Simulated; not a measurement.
Single-point calculation, with input and output: Al$_{6}$C

The run: single-point calculation of Al$_{6}$C (slab, 7 atoms in the cell). Method and program: DFT, PBEsol, plane waves, PAW, no spin polarisation.

The structure derives from an entry of the Crystallography Open Database. Figures and captions count atoms from 1; the log counts them from 0 in places.

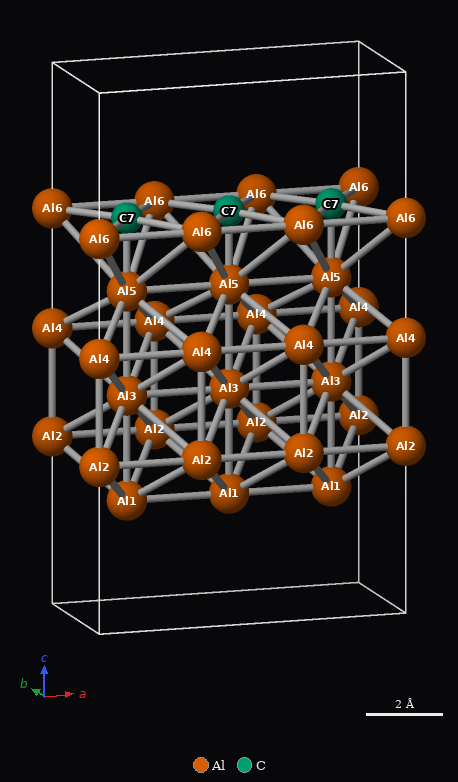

Figure 1. The structure (ball-and-stick view of the 3 × 1 repeat of the cell, with the vacuum cut short, seen slightly off an axis; atoms are numbered from 1 in the order of the input).

**Input file**
```yaml
crystal:
  lattice:
    - [2.8394270062, 0.0, 0.0]
    - [0.0, 4.0155561815, 0.0]
    - [0.0, 0.0, 26.0985675155]
  atoms:
    - { symbol: Al, position: [0.5, 0.5, 0.3256883733] }
    - { symbol: Al, position: [0.0, 0.0, 0.3800865123] }
    - { symbol: Al, position: [0.5, 0.5, 0.4344846513] }
    - { symbol: Al, position: [0.0, 0.0, 0.4919727309] }
    - { symbol: Al, position: [0.5, 0.5, 0.5425173389] }
    - { symbol: Al, position: [0.0, 0.0, 0.6162753878] }
    - { symbol: C, position: [0.5, 0.5, 0.6184102055] }
basis:
  ecutwfc: 420
kpoints:
  mp_grid: { grid: [10, 7, 1] }
hamiltonian:
  xc: pbesol
scf:
  occupations: { method: gaussian, width: 0.1 }
  n_extra_bands: 8
output:
  forces: true
  eigenvalues: true
efield:
  axis: 3
  dipole_correction: true
  ramp_width: 0.04
```

Command:
```bash
dft run input.yaml --threads 1 --pin off --max-ram 2560MiB --backend cpu --events-out ev --progress --plain --runs-dir out
```

**What the program printed**
```
scf.n_extra_bands = 8 over 11 filled bands (N_el = 22.0): the run solves 19 bands
Engine: dft, x86_64-unknown-linux-gnu
Pseudopotentials: kind: paw
Pseudopotential: Al, paw, valence charge 3, recommended cutoff 420 eV (normal), Al.paw
Pseudopotential: C, paw, valence charge 4, recommended cutoff 420 eV (normal), C.paw
Functional definition: PBEsol
  exchange = pbesol_x
  correlation = pbesol_c
Crystal: 7 atoms, lattice volume = 297.573 Å³
Basis set: ecut = 420 eV, 5863 PW (Γ), exchange–correlation on 40×54×360 points (8 copies of the dense FFT grid, shifted against one another)
Bands: 19, of which v1, the nominal top of the filled ones, is band 11 counted from 1 (10 counted from 0)
Symmetry: 4 space group operations
Space group: Pmm2 (ITA 25), of the structure as read, at distance tolerance 6.7e-5 Å
k-points: 24 of 70
Non-local potential: Al, projectors of the file, l = 0: 2, l = 1: 2, l = 2: 1
Non-local potential: C, projectors of the file, l = 0: 2, l = 1: 2, l = 2: 1
PAW form: soft (Blöchl's): semilocal exchange-correlation on the pseudo side does not see the compensation charge
PAW frozen core: Al, regenerated for the run's functional, and the local potential with it (the file was generated under x = pbe(κ = 0.804, μ = 0.2195149727645171), c = pbe(β = 0.06672455060314922))
PAW frozen core: C, regenerated for the run's functional, and the local potential with it (the file was generated under x = pbe(κ = 0.804, μ = 0.2195149727645171), c = pbe(β = 0.06672455060314922))
PAW one-centre angular grid: Al, 110 points (default); XC on 64 Gauss nodes
PAW one-centre angular grid: C, 110 points (default); XC on 64 Gauss nodes
Initial density: superposition of atomic densities (neutral atoms: chi_scale 0, normalization atom), corrected by the library's trained network
Initial wavefunctions: pseudopotential atomic-orbital guess
Functional: x = pbesol(κ = 0.804, μ = 0.12345679012345678), c = pbesol(β = 0.046)
SCF iter   1: F=—  HF=-3389.792937 eV  |F-HF|=—  |Δ(HF+E_count)|=         —  Δρ=2.76e-3  dr2=1.15e-1  ethr=1.77e-3  p=-0.040 e·Å  D=-2.46e-2 V/Å  ΔV_dip=0.64 eV  dr2_dipole=4.04e-2  V_vac-E_F(+/−)=4.62/3.98 eV  ⟨swp⟩=9.0  Hψ=3398  notcnv=0
efield: sawtooth ramp at fractional position 0.9520 (placed from the atoms, in the widest stretch of the axis that holds none; the zero of the levels goes with the place), width 0.0400; the density the first Hamiltonian is built on has a dipole p = -0.040 e·Å; the dipole correction subtracts the counter field D = -2.46e-2 V/Å, which shifts the + side's vacuum level by +0.64 eV against the − side's; the planar-averaged density in the ramp window peaks in size at 2.1e-6 e/Å³
preconditioner: auto → LDOS  [metal: Δε(μ)=0.008 eV  Ē_g=6.943 eV  σ=0.100 eV  W_gap=0.04  n_scr=28 (ndim 8)  ℏωp=10.1 eV  f_vac=0.535  D(μ)=2.85/eV (n_scr^D=10)  β→1.0]
SCF iter   2: F=—  HF=-3389.787571 eV  |F-HF|=—  |Δ(HF+E_count)|=   5.37e-3  Δρ=1.36e-3  dr2=2.03e-2  ethr=5.21e-4  p=-0.019 e·Å  D=-1.14e-2 V/Å  ΔV_dip=0.30 eV  dr2_dipole=4.33e-3  V_vac-E_F(+/−)=4.41/4.12 eV  ⟨swp⟩=2.4  Hψ=914  notcnv=0  defer=36
SCF iter   3: F=—  HF=-3389.784203 eV  |F-HF|=—  |Δ(HF+E_count)|=   3.37e-3  Δρ=3.46e-4  dr2=1.36e-3  ethr=9.21e-5  p=-0.027 e·Å  D=-1.62e-2 V/Å  ΔV_dip=0.42 eV  dr2_dipole=2.52e-4  V_vac-E_F(+/−)=4.54/4.12 eV  ⟨swp⟩=2.2  Hψ=599  notcnv=0  defer=36
SCF iter   4: F=—  HF=-3389.784051 eV  |F-HF|=—  |Δ(HF+E_count)|=   1.52e-4  Δρ=7.09e-5  dr2=2.79e-5  ethr=6.19e-6  p=-0.024 e·Å  D=-1.47e-2 V/Å  ΔV_dip=0.38 eV  dr2_dipole=2.04e-6  V_vac-E_F(+/−)=4.51/4.13 eV  ⟨swp⟩=2.1  Hψ=635  notcnv=0  defer=36
SCF iter   5: F=—  HF=-3389.784158 eV  |F-HF|=—  |Δ(HF+E_count)|=   1.07e-4  Δρ=1.79e-5  dr2=2.44e-6  ethr=1.27e-7  p=-0.024 e·Å  D=-1.45e-2 V/Å  ΔV_dip=0.38 eV  dr2_dipole=1.43e-8  V_vac-E_F(+/−)=4.51/4.13 eV  ⟨swp⟩=2.5  Hψ=710  notcnv=0  defer=35
SCF iter   6: F=—  HF=-3389.784159 eV  |F-HF|=—  |Δ(HF+E_count)|=   6.70e-7  Δρ=4.98e-6  dr2=1.38e-7  ethr=1.11e-8  p=-0.024 e·Å  D=-1.44e-2 V/Å  ΔV_dip=0.38 eV  dr2_dipole=8.50e-10  V_vac-E_F(+/−)=4.51/4.14 eV  ⟨swp⟩=2.5  Hψ=674  notcnv=0  defer=35
SCF iter   7: F=-3389.784159 eV  HF=-3389.784159 eV  |F-HF|=8.86e-9  |Δ(HF+E_count)|=   9.76e-8  Δρ=1.12e-6  dr2=1.81e-8  ethr=4.55e-10  p=-0.024 e·Å  D=-1.44e-2 V/Å  ΔV_dip=0.38 eV  dr2_dipole=1.84e-9  V_vac-E_F(+/−)=4.51/4.14 eV  ⟨swp⟩=13.9  Hψ=2709  notcnv=0
SCF 1 converged in 7 iterations: F = -3389.784159 eV  dr2 = 1.81e-8
  greatest PAW one-centre occupation: 0.695 electrons in one spin orbital (limit 2), on the C atom at site 6 (counted from 0), in its partial waves of l = 0
```

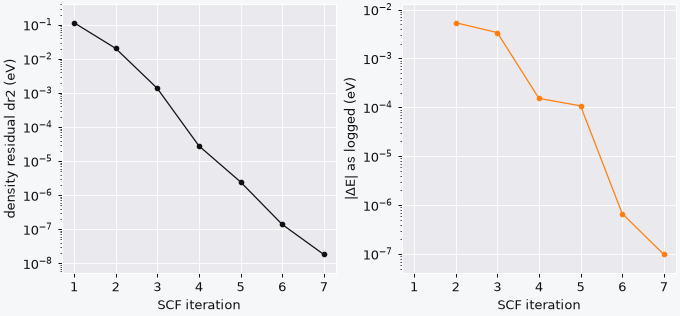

Figure 2. Convergence of the self-consistent field: density residual dr2 and size of the energy change against the SCF iteration. The residual falls at every step.

```
SCF converged after 7 iterations
Free energy (F): -3389.784159 eV
Harris-Foulkes:  -3389.784159 eV  (|F-HF|=8.86e-9)
Internal energy: -3389.769931 eV  (E = F + TS)
E sigma→0 (E₀):  -3389.777045 eV
Entropy (-TS):   -0.014228 eV (-2.033 meV/atom)
Fermi energy:    0.116649 eV
Dipole field:    D = -0.014440 V/Å  (p = -0.023746 e·Å, saw-weighted, corrected)
Work function:   Φ+ = 4.5132 eV   Φ− = 4.1363 eV
Levels:          The Fermi level and band energies are counted from a zero that moves with the ramp; work functions are not
--- Per-component energies (eV) ---
  E_band       = -97.166401
  E_kinetic    = 210.028551
  E_local      = -6610.400286  (includes V_loc(G=0)·N_el)
  E_nonlocal   = 89.364498
  E_hartree    = 3232.966202
  E_xc         = -277.807953
  E_vxc        = -226.002893  (∫ρ·V_xc dr)
  E_paw        = -2821.731967  (= ΣΔE_a)
  E_vpaw       = -26.263695  (= ΣTr[D̂ρ^β])
  E_aug_tail   = -0.000011  (compensation charges beyond the density's cutoff)
  E_efield     = 0.000171  (sawtooth field / dipole correction)
  E_vefield    = 0.174312  (∫n·V_field dr)
  E_ewald      = 2787.674930
  E_core_change = 0.135935  (= ΣΔE_core)
  E_smearing   = -0.014228  (= −TS)
  E_closure    = -0.000000  (closes the sum)
  Σ components = -3389.784159   (vs F -3389.784159, Δ=0.00e0)
--- Forces (eV/Å), atoms counted from 1 ---
  atom   1  Al     0.00000000     0.00000000     0.08487205
  atom   2  Al     0.00000000     0.00000000    -0.08058965
  atom   3  Al     0.00000000     0.00000000     0.00418042
  atom   4  Al     0.00000000     0.00000000    -0.01589571
  atom   5  Al     0.00000000     0.00000000    -0.00060152
  atom   6  Al     0.00000000     0.00000000     0.00090455
  atom   7  C      0.00000000     0.00000000     0.00714157
  max |Σ_I F_I| component: 1.17e-5 eV/Å
--- Band table (eV; the first three rows and the last of 24) ---
  k-point 0: bands = ["-11.9127", "-10.4403", "-8.7335", "-6.2068", "-3.8567", "-3.3682", "-2.7021", "-2.2031", "-1.2970", "-0.7748", "-0.6428", "0.8542", "1.3475", "1.6678", "1.9008", "2.7539", "3.7568", "4.1351", "4.5278"]
  k-point 1: bands = ["-11.7846", "-10.2599", "-8.5603", "-6.0544", "-4.9029", "-3.8971", "-3.6714", "-2.2481", "-1.7362", "-0.4595", "0.3706", "1.1939", "1.4289", "1.6999", "2.5524", "2.9049", "3.9632", "4.1435", "4.5592"]
  k-point 2: bands = ["-11.4424", "-9.7229", "-8.0621", "-6.5053", "-5.9082", "-5.3362", "-4.1830", "-3.1753", "-1.9038", "-0.7709", "0.6310", "1.4691", "1.7745", "2.5473", "3.0280", "4.0971", "4.5905", "4.9166", "5.4465"]
  k-point 23: bands = ["-9.0029", "-4.7950", "-4.5760", "-4.1429", "-4.1178", "-3.1963", "-3.1557", "-2.9644", "-2.5156", "-1.9811", "-1.8098", "-1.0147", "-0.5735", "-0.2939", "0.6355", "1.2772", "1.4824", "2.7762", "3.4711"]
```

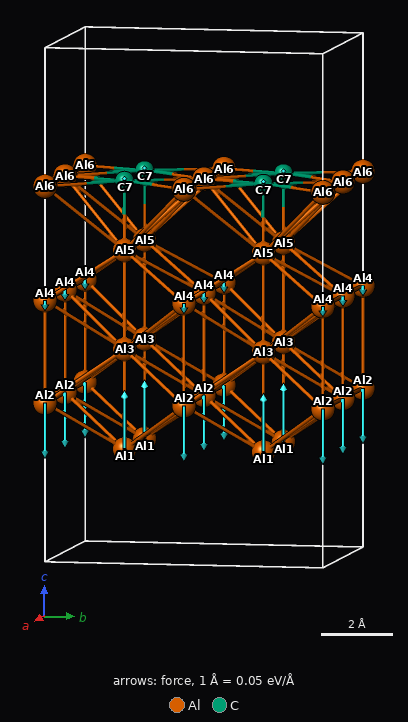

Figure 3. Forces on the atoms as teal arrows (ball-and-stick view of the 2 × 2 repeat of the cell, with the vacuum cut short, seen slightly off an axis; atoms are numbered from 1 in the order of the input); the smallest are left out. The largest act on Al1, Al2 (0.08 eV/Å). The geometry is not a stationary point of this energy.

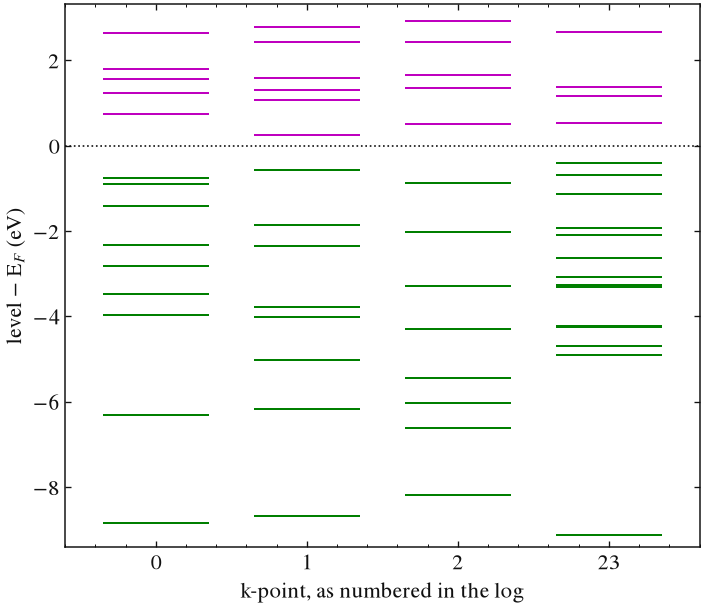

Figure 4. Kohn–Sham levels near the Fermi level (dotted) at the few k-points that the log prints; levels within 0.02 eV of each other stand side by side. The system is metallic on the full mesh.

**Summary**

- outcome: converged
- electrons treated: 22
- free energy: −3389.7842 eV
- Fermi energy: 0.117 eV
- gap on the k-point mesh: none (metallic)
- largest force (length of the vector): 0.085 eV/Å
- hardware: 1 thread of Intel Xeon (Granite Rapids), 96 GiB of memory available, shared host
- wall time: 6.1 s
- peak memory: 0.49 GiB

**Remarks**

Settings chosen away from the usual ones: scf.n_extra_bands set to 8.
